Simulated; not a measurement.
# Ti₃HN₃: geometry relaxation (part 1 of 2)

Ti₃HN₃ (slab, 7 atoms in the cell), computed with DFT PBE, scalar-relativistic, plane waves, PAW, PAW set soft_1, no spin polarisation.

The structure derives from an entry of the Crystallography Open Database. The input holds or restrains some coordinates. Forces given for the steps count only the free coordinates.

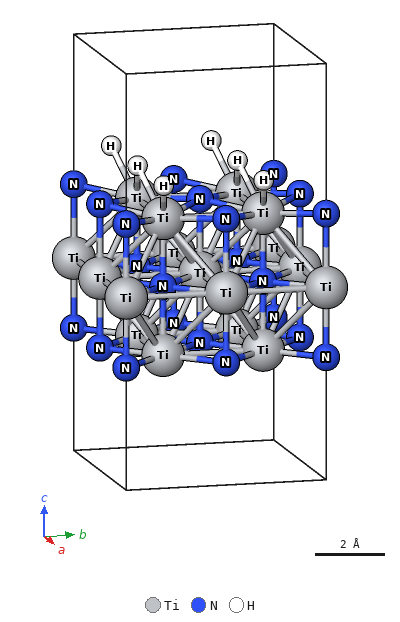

The starting structure (ball-and-stick view of the 2 × 2 repeat of the cell, with the vacuum cut short, seen slightly off an axis). An atom can appear more than once, as a periodic image.

Input
```yaml
crystal:
  lattice:
    - [3.0028555063, 0.0, 0.0]
    - [0.0, 3.0028555063, 0.0]
    - [0.0, 0.0, 19.7584944394]
  atoms:
    - { symbol: Ti, position: [0.5, 0.5, 0.2024445745] }
    - { symbol: "N", position: [0.0, 0.0, 0.2024445745] }
    - { symbol: Ti, position: [0.0, 0.0, 0.3072496205] }
    - { symbol: "N", position: [0.5, 0.5, 0.3055678855] }
    - { symbol: Ti, position: [0.5, 0.5, 0.4076776406] }
    - { symbol: "N", position: [0.0, 0.0, 0.4179718482] }
    - { symbol: H, position: [0.0, 0.375, 0.4727365215] }
basis:
  ecutwfc: 420
kpoints:
  mp_grid: { grid: [9, 9, 1] }
hamiltonian:
  xc: pbe
  pseudopotentials: { kind: paw, paw: { folder: soft_1 } }
scf:
  occupations: { method: gaussian, width: 0.1 }
output:
  forces: true
  eigenvalues: true
  write_density: true
  write_potential: true
  elf: true
  volumetric_format: npy
relax:
  adjacent_minimum: "off"
  f_tol: 0.025
  max_steps: 16
  constraints: [{ sites: [0, 1, 2, 3, 4, 5] }, { sites: [6], fix: xy }]
efield:
  axis: 3
  dipole_correction: true
  ramp_width: 0.04
```

Launched with:
```bash
dft run input.yaml --threads 2 --pin off --max-ram 6144MiB --backend cpu --events-out ev --progress --plain --runs-dir out
```

Log
```
Engine: dft, x86_64-unknown-linux-gnu
Pseudopotentials: kind: paw
Pseudopotential: Ti, paw, valence charge 12, recommended cutoff 420 eV (normal), [file]
Pseudopotential: N, paw, valence charge 5, recommended cutoff 420 eV (normal), [file]
Pseudopotential: H, paw, valence charge 1, recommended cutoff 420 eV (normal), [file]
Functional definition: PBE
  parameter kappa = 0.804
  parameter beta = 0.06672455060314922
  exchange = pbe_x(kappa = kappa, mu = beta*pi^2/3)
  correlation = pbe_c(beta = beta)
Crystal: 7 atoms, lattice volume = 178.165 Å³
Basis set: ecut = 420 eV, 3379 PW (Γ), exchange–correlation on 48×48×270 points (8 copies of the dense FFT grid, shifted against one another)
Bands: 33, of which v1, the nominal top of the filled ones, is band 26 counted from 1 (25 counted from 0)
Symmetry: 2 space group operations
Space group: Pm (ITA 6), of the structure as read, at distance tolerance 5.6e-5 Å
k-points: 25 of 81 (time reversal used)
Non-local potential: Ti, projectors of the file, l = 0: 3, l = 1: 2, l = 2: 3, l = 3: 1
Non-local potential: N, projectors of the file, l = 0: 2, l = 1: 2, l = 2: 1
Non-local potential: H, projectors of the file, l = 0: 2, l = 1: 1
PAW form: soft (Blöchl's): semilocal exchange-correlation on the pseudo side does not see the compensation charge
PAW one-centre angular grid: Ti, 590 points (default); XC on 64 Gauss nodes
PAW one-centre angular grid: N, 110 points (default); XC on 64 Gauss nodes
PAW one-centre angular grid: H, 110 points (default); XC on 64 Gauss nodes
Initial density: superposition of atomic densities (neutral atoms: chi_scale 0, normalization atom)
Initial wavefunctions: pseudopotential atomic-orbital guess
Functional: x = pbe(κ = 0.804, μ = 0.2195149727645171), c = pbe(β = 0.06672455060314922)
SCF iter   1: F=—  HF=-8682.312696 eV  |F-HF|=—  |Δ(HF+E_count)|=         —  Δρ=1.15e-1  dr2=3.78e1  ethr=3.10e-3  p=-0.000 e·Å  D=-7.53e-7 V/Å  ΔV_dip=0.00 eV  dr2_dipole=3.59e-1  V_vac-E_F(+/−)=7.80/7.80 eV  ⟨swp⟩=7.8  Hψ=4328  notcnv=0
efield: sawtooth ramp at fractional position 0.8176 (placed from the atoms, in the widest stretch of the axis that holds none; the zero of the levels goes with the place), width 0.0400; the density the first Hamiltonian is built on has a dipole p = -0.000 e·Å; the dipole correction subtracts the counter field D = -7.53e-7 V/Å, which shifts the + side's vacuum level by +0.00 eV against the − side's; the planar-averaged density in the ramp window peaks in size at 2.0e-6 e/Å³
preconditioner: auto → LDOS  [metal: Δε(μ)=0.014 eV  Ē_g=10.282 eV  σ=0.100 eV  W_gap=0.08  n_scr=32 (ndim 8)  ℏωp=14.7 eV  f_vac=0.561  D(μ)=2.90/eV (n_scr^D=10)  β→1.0]
SCF iter   2: F=—  HF=-8686.631327 eV  |F-HF|=—  |Δ(HF+E_count)|=    4.32e0  Δρ=1.84e-1  dr2=1.46e2  ethr=3.10e-3  p=-0.351 e·Å  D=-3.56e-1 V/Å  ΔV_dip=7.04 eV  dr2_dipole=4.52e1  V_vac-E_F(+/−)=5.84/-1.20 eV  ⟨swp⟩=11.9  Hψ=4780  notcnv=0  defer=34  recentre
SCF iter   3: F=—  HF=-8674.890786 eV  |F-HF|=—  |Δ(HF+E_count)|=    1.17e1  Δρ=3.73e-2  dr2=5.92e0  ethr=3.10e-3  p=-0.055 e·Å  D=-5.55e-2 V/Å  ΔV_dip=1.10 eV  dr2_dipole=4.12e-1  V_vac-E_F(+/−)=6.34/5.29 eV  ⟨swp⟩=8.2  Hψ=3207  notcnv=0  defer=43
SCF iter   4: F=—  HF=-8674.048261 eV  |F-HF|=—  |Δ(HF+E_count)|=   8.43e-1  Δρ=9.43e-3  dr2=5.46e-1  ethr=3.10e-3  p=0.058 e·Å  D=5.93e-2 V/Å  ΔV_dip=-1.17 eV  dr2_dipole=1.53e-1  V_vac-E_F(+/−)=5.03/6.20 eV  ⟨swp⟩=5.2  Hψ=1594  notcnv=0  defer=42
SCF iter   5: F=—  HF=-8673.958338 eV  |F-HF|=—  |Δ(HF+E_count)|=   8.99e-2  Δρ=2.51e-3  dr2=8.16e-2  ethr=1.05e-3  p=-0.002 e·Å  D=-2.45e-3 V/Å  ΔV_dip=0.05 eV  dr2_dipole=3.13e-2  V_vac-E_F(+/−)=4.72/4.66 eV  ⟨swp⟩=3.6  Hψ=1293  notcnv=0  defer=37
SCF iter   6: F=—  HF=-8673.940914 eV  |F-HF|=—  |Δ(HF+E_count)|=   1.74e-2  Δρ=1.93e-3  dr2=2.30e-2  ethr=1.57e-4  p=-0.097 e·Å  D=-9.85e-2 V/Å  ΔV_dip=1.95 eV  dr2_dipole=9.40e-3  V_vac-E_F(+/−)=4.45/2.51 eV  ⟨swp⟩=4.2  Hψ=1603  notcnv=0  defer=37
SCF iter   7: F=—  HF=-8673.939520 eV  |F-HF|=—  |Δ(HF+E_count)|=   1.39e-3  Δρ=1.21e-3  dr2=1.77e-2  ethr=4.43e-5  p=-0.111 e·Å  D=-1.13e-1 V/Å  ΔV_dip=2.23 eV  dr2_dipole=9.86e-3  V_vac-E_F(+/−)=4.38/2.16 eV  ⟨swp⟩=2.2  Hψ=1253  notcnv=0  defer=30
SCF iter   8: F=—  HF=-8673.938285 eV  |F-HF|=—  |Δ(HF+E_count)|=   1.24e-3  Δρ=6.70e-4  dr2=3.14e-3  ethr=3.40e-5  p=-0.102 e·Å  D=-1.03e-1 V/Å  ΔV_dip=2.04 eV  dr2_dipole=1.61e-3  V_vac-E_F(+/−)=4.38/2.34 eV  ⟨swp⟩=1.1  Hψ=806  notcnv=0  defer=30
SCF iter   9: F=—  HF=-8673.938119 eV  |F-HF|=—  |Δ(HF+E_count)|=   1.66e-4  Δρ=8.84e-5  dr2=5.22e-5  ethr=6.03e-6  p=-0.093 e·Å  D=-9.41e-2 V/Å  ΔV_dip=1.86 eV  dr2_dipole=6.08e-5  V_vac-E_F(+/−)=4.39/2.53 eV  ⟨swp⟩=2.1  Hψ=1060  notcnv=0  defer=30
SCF iter  10: F=—  HF=-8673.938273 eV  |F-HF|=—  |Δ(HF+E_count)|=   1.53e-4  Δρ=8.88e-5  dr2=2.43e-5  ethr=3.00e-8  p=-0.089 e·Å  D=-9.01e-2 V/Å  ΔV_dip=1.78 eV  dr2_dipole=4.21e-6  V_vac-E_F(+/−)=4.38/2.60 eV  ⟨swp⟩=29.8  Hψ=11418  notcnv=0
SCF iter  11: F=-8673.938276 eV  HF=-8673.938276 eV  |F-HF|=7.00e-8  |Δ(HF+E_count)|=   3.22e-6  Δρ=1.75e-5  dr2=6.57e-7  ethr=3.00e-8  p=-0.088 e·Å  D=-8.94e-2 V/Å  ΔV_dip=1.77 eV  dr2_dipole=8.55e-10  V_vac-E_F(+/−)=4.38/2.61 eV  ⟨swp⟩=15.9  Hψ=8332  notcnv=0
SCF 1 converged in 11 iterations: F = -8673.938276 eV  dr2 = 6.57e-7
  greatest PAW one-centre occupation: 0.999 electrons in one spin orbital (limit 2), on the Ti atom at site 4 (counted from 0), in its partial waves of l = 0
relax step   1: F+E_penalty+E_count = -8673.93827588 eV  Δ(F+E_penalty+E_count) = +0.000e0 eV  max|allowed force component| = 9.332e-2 eV/Å  Δτ_max = 0.0000 Å  (11 SCF iters, dr2 threshold 1.56e-5 eV, accepted)
Initial density: handed on by an earlier stage of this run
Initial wavefunctions: those handed on with the density
iter 1 solved again at ethr=3.65e-6 eV; its pass at ethr=3.10e-3 eV (dr2=1.90e-3 eV) is discarded
SCF iter   1: F=—  HF=-8673.939495 eV  |F-HF|=—  |Δ(HF+E_count)|=         —  Δρ=5.62e-4  dr2=1.86e-3  ethr=3.65e-6  p=-0.088 e·Å  D=-8.94e-2 V/Å  ΔV_dip=1.77 eV  dr2_dipole=6.02e-4  V_vac-E_F(+/−)=4.38/2.62 eV  ⟨swp⟩=1.8  Hψ=2295  notcnv=0
efield: sawtooth ramp at fractional position 0.8176 (handed on by an earlier solve), width 0.0400; the density the first Hamiltonian is built on has a dipole p = -0.088 e·Å; the dipole correction subtracts the counter field D = -8.94e-2 V/Å, which shifts the + side's vacuum level by +1.77 eV against the − side's; the planar-averaged density in the ramp window peaks in size at 5.8e-6 e/Å³
preconditioner: auto → LDOS  [metal: Δε(μ)=0.051 eV  Ē_g=8.063 eV  σ=0.100 eV  W_gap=0.27  n_scr=32 (ndim 8)  ℏωp=14.7 eV  f_vac=0.590  D(μ)=4.37/eV (n_scr^D=16)  β→1.0]
SCF iter   2: F=—  HF=-8673.939312 eV  |F-HF|=—  |Δ(HF+E_count)|=   1.83e-4  Δρ=2.11e-4  dr2=1.49e-4  ethr=3.58e-6  p=-0.090 e·Å  D=-9.10e-2 V/Å  ΔV_dip=1.80 eV  dr2_dipole=3.92e-5  V_vac-E_F(+/−)=4.41/2.61 eV  ⟨swp⟩=2.0  Hψ=1008  notcnv=0
SCF iter   3: F=—  HF=-8673.939321 eV  |F-HF|=—  |Δ(HF+E_count)|=   8.90e-6  Δρ=1.68e-4  dr2=8.46e-5  ethr=2.86e-7  p=-0.090 e·Å  D=-9.14e-2 V/Å  ΔV_dip=1.81 eV  dr2_dipole=1.06e-5  V_vac-E_F(+/−)=4.42/2.61 eV  ⟨swp⟩=3.4  Hψ=1655  notcnv=0
SCF iter   4: F=—  HF=-8673.939436 eV  |F-HF|=—  |Δ(HF+E_count)|=   1.15e-4  Δρ=2.73e-5  dr2=2.50e-6  ethr=1.63e-7  p=-0.090 e·Å  D=-9.16e-2 V/Å  ΔV_dip=1.81 eV  dr2_dipole=6.44e-7  V_vac-E_F(+/−)=4.42/2.61 eV  ⟨swp⟩=2.0  Hψ=1065  notcnv=0
SCF iter   5: F=—  HF=-8673.939437 eV  |F-HF|=—  |Δ(HF+E_count)|=   8.75e-7  Δρ=1.13e-5  dr2=2.28e-7  ethr=4.81e-9  p=-0.090 e·Å  D=-9.17e-2 V/Å  ΔV_dip=1.81 eV  dr2_dipole=2.42e-9  V_vac-E_F(+/−)=4.42/2.61 eV  ⟨swp⟩=2.3  Hψ=1352  notcnv=0
SCF iter   6: F=-8673.939437 eV  HF=-8673.939437 eV  |F-HF|=8.57e-9  |Δ(HF+E_count)|=   1.65e-8  Δρ=3.43e-6  dr2=2.82e-8  ethr=1.92e-10  p=-0.090 e·Å  D=-9.17e-2 V/Å  ΔV_dip=1.81 eV  dr2_dipole=6.61e-10  V_vac-E_F(+/−)=4.42/2.61 eV  ⟨swp⟩=15.8  Hψ=6861  notcnv=0
SCF 2 converged in 6 iterations: F = -8673.939437 eV  dr2 = 2.82e-8
relax step   2: F+E_penalty+E_count = -8673.93943687 eV  Δ(F+E_penalty+E_count) = -1.161e-3 eV  max|allowed force component| = 6.161e-2 eV/Å  Δτ_max = 0.0150 Å  (6 SCF iters, accepted)
SCF iter   1: F=—  HF=-8673.940961 eV  |F-HF|=—  |Δ(HF+E_count)|=         —  Δρ=1.11e-3  dr2=7.23e-3  ethr=1.42e-4  p=-0.090 e·Å  D=-9.17e-2 V/Å  ΔV_dip=1.81 eV  dr2_dipole=2.37e-3  V_vac-E_F(+/−)=4.43/2.62 eV  ⟨swp⟩=2.0  Hψ=1534  notcnv=0  defer=1
efield: sawtooth ramp at fractional position 0.8176 (handed on by an earlier solve), width 0.0400; the density the first Hamiltonian is built on has a dipole p = -0.090 e·Å; the dipole correction subtracts the counter field D = -9.17e-2 V/Å, which shifts the + side's vacuum level by +1.81 eV against the − side's; the planar-averaged density in the ramp window peaks in size at 4.6e-6 e/Å³
preconditioner: auto → LDOS  [metal: Δε(μ)=0.057 eV  Ē_g=8.050 eV  σ=0.100 eV  W_gap=0.29  n_scr=32 (ndim 8)  ℏωp=14.7 eV  f_vac=0.589  D(μ)=4.25/eV (n_scr^D=12)  β→1.0]
SCF iter   2: F=—  HF=-8673.940233 eV  |F-HF|=—  |Δ(HF+E_count)|=   7.27e-4  Δρ=3.81e-4  dr2=5.08e-4  ethr=1.39e-5  p=-0.094 e·Å  D=-9.51e-2 V/Å  ΔV_dip=1.88 eV  dr2_dipole=1.33e-4  V_vac-E_F(+/−)=4.49/2.61 eV  ⟨swp⟩=1.9  Hψ=1168  notcnv=0  defer=1
SCF iter   3: F=—  HF=-8673.940252 eV  |F-HF|=—  |Δ(HF+E_count)|=   1.81e-5  Δρ=2.88e-4  dr2=2.32e-4  ethr=9.78e-7  p=-0.094 e·Å  D=-9.58e-2 V/Å  ΔV_dip=1.89 eV  dr2_dipole=3.01e-5  V_vac-E_F(+/−)=4.50/2.60 eV  ⟨swp⟩=2.9  Hψ=1626  notcnv=0  defer=1
SCF iter   4: F=—  HF=-8673.940223 eV  |F-HF|=—  |Δ(HF+E_count)|=   2.89e-5  Δρ=5.63e-5  dr2=9.43e-6  ethr=4.47e-7  p=-0.095 e·Å  D=-9.62e-2 V/Å  ΔV_dip=1.90 eV  dr2_dipole=1.72e-6  V_vac-E_F(+/−)=4.51/2.60 eV  ⟨swp⟩=2.0  Hψ=1078  notcnv=0  defer=1
SCF iter   5: F=—  HF=-8673.940352 eV  |F-HF|=—  |Δ(HF+E_count)|=   1.29e-4  Δρ=1.86e-5  dr2=5.21e-7  ethr=1.81e-8  p=-0.095 e·Å  D=-9.64e-2 V/Å  ΔV_dip=1.90 eV  dr2_dipole=2.96e-9  V_vac-E_F(+/−)=4.51/2.61 eV  ⟨swp⟩=2.4  Hψ=1431  notcnv=0  defer=1
SCF iter   6: F=-8673.940352 eV  HF=-8673.940352 eV  |F-HF|=6.78e-8  |Δ(HF+E_count)|=   9.65e-8  Δρ=5.61e-6  dr2=5.74e-8  ethr=1.92e-10  p=-0.095 e·Å  D=-9.64e-2 V/Å  ΔV_dip=1.90 eV  dr2_dipole=2.45e-10  V_vac-E_F(+/−)=4.51/2.61 eV  ⟨swp⟩=17.3  Hψ=7381  notcnv=0
SCF 3 converged in 6 iterations: F = -8673.940352 eV  dr2 = 5.74e-8
relax step   3: F+E_penalty+E_count = -8673.94035167 eV  Δ(F+E_penalty+E_count) = -9.148e-4 eV  max|allowed force component| = 8.301e-5 eV/Å  Δτ_max = 0.0299 Å  (6 SCF iters, accepted)
```

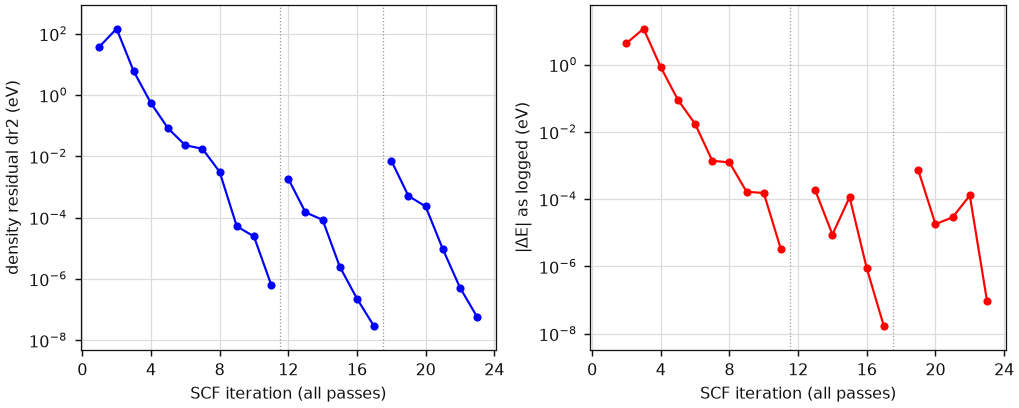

Convergence of the self-consistent field: density residual dr2 and size of the energy change against the SCF iteration. The dotted lines part the SCF passes of the relaxation: geometry steps, rejected trials and re-solves on a re-selected basis. The passes take 11, 6 and 6 iterations.

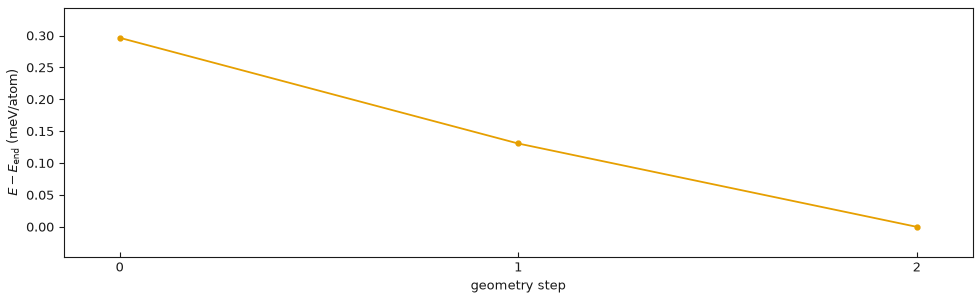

Progress of the restrained relaxation, step by step (the first geometry is step 0 here and step 1 in the log).

A run of the PBE relaxation behind this (7 atoms in its input) took 56 s on 2 threads of Arm Neoverse N1, with a peak memory of 0.47 GiB. The host was shared, so the time is rough. The program was a development build.
